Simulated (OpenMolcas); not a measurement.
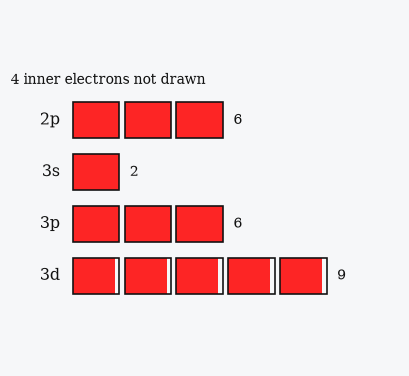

Fig. 1: The outer shells of the leading configuration of the lowest level: a box for each of the 2l + 1 orbitals, shaded by the share of the shell that is filled, with the electron count at the right.

## Cu²⁺: multiconfigurational calculation

- system: Cu²⁺, among 4 point charges of −1.5 e at 1.94 Å, tetrahedron (Td), whose field is part of the energies.
- method: state-averaged SS-CASPT2, IPEA shift 0.25, imaginary shift 0.1 hartree, closed shells 3s 3p correlated, active space 9 electrons in the shell 3d, basis ANO-RCC-VDZP, DKH2 scalar Hamiltonian, spin-orbit coupling by RASSI with atomic mean-field integrals (OpenMolcas)

### The input
```
&GATEWAY
Coord
1

Cu 0.0 0.0 0.0
Basis=ANO-RCC-VDZP
Group=NoSym
NoMove
AngMom=0.0 0.0 0.0
AMFI
XField
4 Angstrom 0
1.120060 1.120060 1.120060 -1.500000
1.120060 -1.120060 -1.120060 -1.500000
-1.120060 1.120060 -1.120060 -1.500000
-1.120060 -1.120060 1.120060 -1.500000
&SEWARD
&RASSCF
FileOrb=start.orb
Symmetry=1
Spin=2
nActEl=9 0 0
Inactive=9
Ras2=5
CIRoot=5 5 1
SDav=5
CIMx=300
Iter=120 100
PrWF=0.3
OrbListing=Nothing
MaxOrb=0
>>> COPY $Project.JobIph JOB001
&RASSI
NrOfJobIphs=1 5
1 2 3 4 5
IphNames
JOB001
EJob
SpinOrbit
DIPRint=1.0
SOCoupling=1000.0
Subsets=2
Property=9
'ANGMOM' 1 'ANGMOM' 2 'ANGMOM' 3 'MLTPL  1' 1 'MLTPL  1' 2 'MLTPL  1' 3
'AMFI' 1 'AMFI' 2 'AMFI' 3
SOProperty=3
'ANGMOM' 1 'ANGMOM' 2 'ANGMOM' 3
>>> COPY JOB001 $Project.JobIph
&CASPT2
Multistate=5 1 2 3 4 5
NoMult
Frozen=5
IPEA=0.25
Imaginary=0.1
MaxIter=60
WThr=0.0 0.3 0.05
PrWF=0.5
NoMix
```

The file start.orb holds starting orbitals from an earlier step. A driver script formed the levels outside the program, from RASSI's spin-orbit matrix and the CASPT2 energies (for multi-state variants, the effective Hamiltonian), averaged over the components of each term or state. The log and the time are those of the CASPT2 step.

Hardware: 1 thread of Arm Neoverse V2, 24 GiB of memory available, shared host.

Run as:
```bash
OMP_NUM_THREADS=1 MOLCAS_MEM=1689 MOLCAS_PROJECT=a pymolcas a.inp > a.log  # once for each step of the input, in one work folder
```

### Output (extracts)
```
--- CASPT2 ---
Orbital specifications:
      -----------------------

      Symmetry species                           1
                                                 a
      Frozen orbitals                            5
      Inactive orbitals                          4
      Active orbitals                            5
      Secondary orbitals                        20
      Deleted orbitals                           0
      Number of basis functions                 34
Type of calculation                        SS-CASPT2
      Fock operator                              state-specific
      IPEA shift                                 0.25
      Real shift                                 0.00
      Imaginary shift                            0.10
      The input orbitals will be transformed to quasi-canonical
Reference energy:       -1655.4898431590
      E2 (Non-variational):      -0.5274368764
      Shift correction:          -0.0001243363
      E2 (Variational):          -0.5275612127
      Total energy:           -1656.0174043717
      Residual norm:              0.0000000505
      Reference weight:           0.93139
      Contributions to the CASPT2 correlation energy
      Active & Virtual Only:         -0.3027579671
      One Inactive Excited:          -0.1751476067
      Two Inactive Excited:          -0.0495313026
Reference energy:       -1655.4898431590
      E2 (Non-variational):      -0.5275009671
      Shift correction:          -0.0001243546
      E2 (Variational):          -0.5276253217
      Total energy:           -1656.0174684807
      Residual norm:              0.0000000498
      Reference weight:           0.93137
      Contributions to the CASPT2 correlation energy
      Active & Virtual Only:         -0.3027705045
      One Inactive Excited:          -0.1751969572
      Two Inactive Excited:          -0.0495335054
::    CASPT2 Root  1     Total energy:  -1656.01740437
::    CASPT2 Root  2     Total energy:  -1656.01746848
::    CASPT2 Root  3     Total energy:  -1656.01739796
::    CASPT2 Root  4     Total energy:  -1656.01128091
::    CASPT2 Root  5     Total energy:  -1656.01128334
```

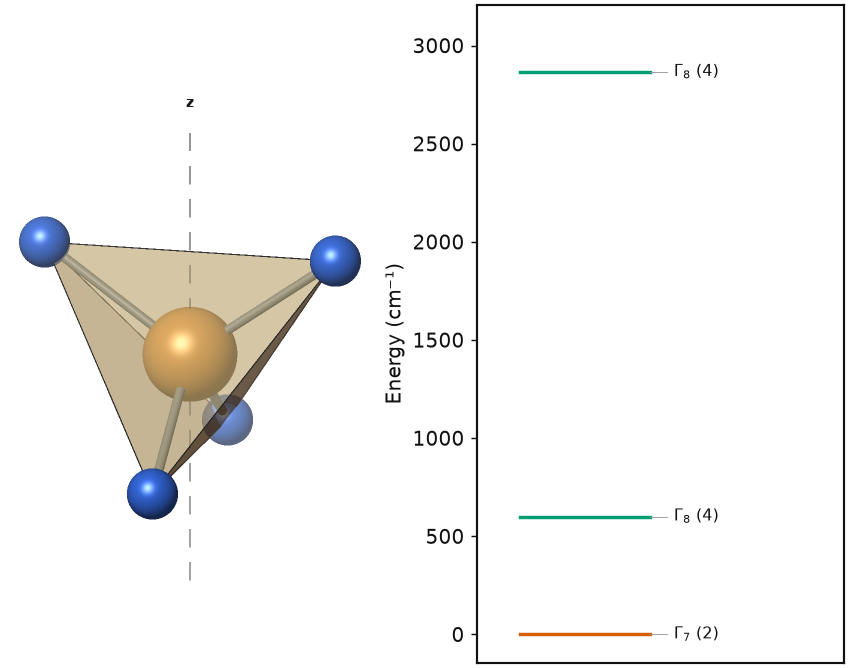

Fig. 2: Cu²⁺ (3d⁹) among 4 point charges of −1.5 e at 1.94 Å, arranged as: tetrahedron (Td), with its levels. Labels give the representation in O, Td, D4 or D3 as the site allows (double group for half-integer spin) where it could be assigned and, in brackets, the degeneracy; spin-free states, where drawn, share the zero of the spin-orbit levels. The ground level is Γ₇, a Kramers doublet, 100 % from states of spin multiplicity 2. Its principal g values are 2.00, 2.00 and 2.00, isotropic. The next level lies at 601 cm⁻¹ (Γ₈).

### Key numbers

```
                                 quantity                value
                                  outcome            converged
      energy of the lowest spin-free term  −1656.01742 hartree
    energy of the lowest spin-orbit level  −1656.02128 hartree
                CASPT2 correlation energy      −0.5276 hartree
largest spread among components of a term            15.5 cm⁻¹
                  lowest reference weight                0.931
                                wall time               0.52 s
```

### Notes

To bear in mind: point charges lack covalency, field too small at true ligand charges.
